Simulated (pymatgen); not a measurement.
# NiHO₂ seen with X-rays and with neutrons

NiHO₂ in the monoclinic space group Cm, a = 5.352 Å, b = 2.853 Å, c = 4.549 Å and β = 104.5° (computed by DFT). Both patterns were computed from this one structure by kinematic theory, for Cu Kα radiation (1.5418 Å) and neutrons of 1.494 Å (nuclear scattering alone). The axis Q = 4π sin θ/λ doesn’t depend on the wavelength, so lines of the same planes stand at the same place.

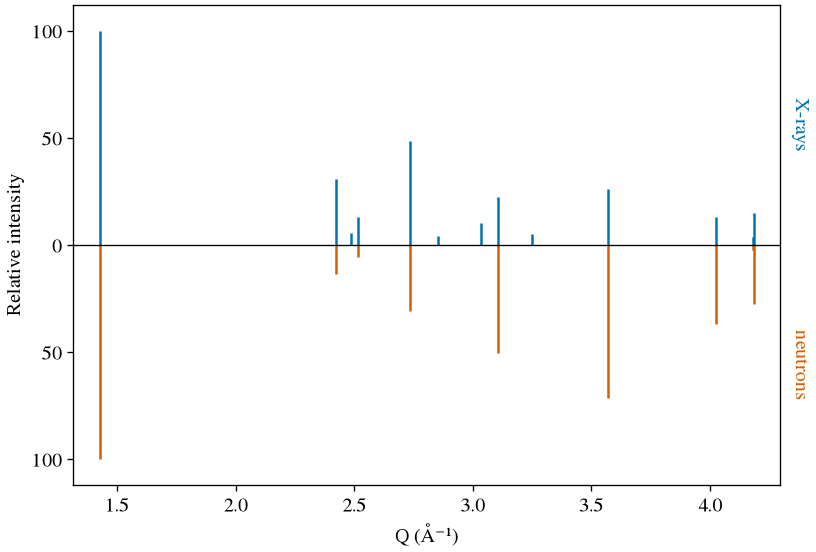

(001), at d = 4.405 Å, is the strongest line with both in the range shown. (112̄) goes from 26 % with X-rays to 72 % with neutrons. X-rays scatter from electrons, so Ni with 28 of them outweighs H with 1, and the atoms' scattering falls off towards high Q. Neutrons scatter from nuclei, without such a fall-off, and with scattering lengths that have nothing to do with the number of electrons: 10.3 fm for Ni, 5.8 fm for O and −3.7 fm for H. The negative sign of H means a phase opposite to that of the other nuclei. The X-ray pattern was computed with the atoms at rest, the neutron pattern with B factors of 1.1 to 2.0 Å². Both patterns are scaled to their strongest line in the range shown; lines under about 2 % are missing. The structure is taken as given: this run doesn't tell whether it is the form that the compound takes at room conditions.

Measured cost of the runs behind these results (pymatgen, NiHO2), all on 1 thread of Arm Neoverse V2, shared host:

| run | wall time |
| --- | --- |
| X-ray powder pattern | 1.3 s |
| neutron powder pattern | 1.4 s |
